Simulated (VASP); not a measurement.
# Electronic density of states of Bi₂Te₂Se

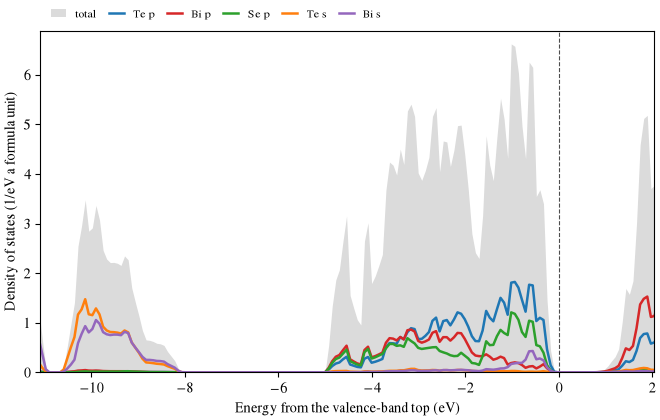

Bi₂Te₂Se in the trigonal space group R3̄m; a = 4.324 Å and c = 31.749 Å. An r²SCAN calculation by VASP (9 × 9 × 9 k-points). The cell was relaxed with r²SCAN. Zero is the top of the valence band.

On the mesh of the run the filled and the empty states are 0.71 eV apart. From about −4.9 eV up to zero the filled states follow one another without a break and hold 18 electrons a formula unit. Below them, between −10.6 and −8.1 eV, lie states for 4 electrons: a mix of Te s (40 %) and Bi s (30 %). The run's other 26 electrons a formula unit lie deeper. Gaps from r²SCAN tend to be too small. Shares are parts of the total, and like the curves by orbital they count only what lies inside spheres round the atoms. Spin–orbit coupling is left out; with Bi and Te in the crystal it would split and shift some of these bands, gaps included.

Measured cost: 39 min on 4 MPI ranks of AMD EPYC 7R43 (Zen 3), shared host (VASP, SCF and DOS, r2SCAN, Bi2Te2Se, 5 atoms, k-mesh 9×9×9, cutoff 400 eV).
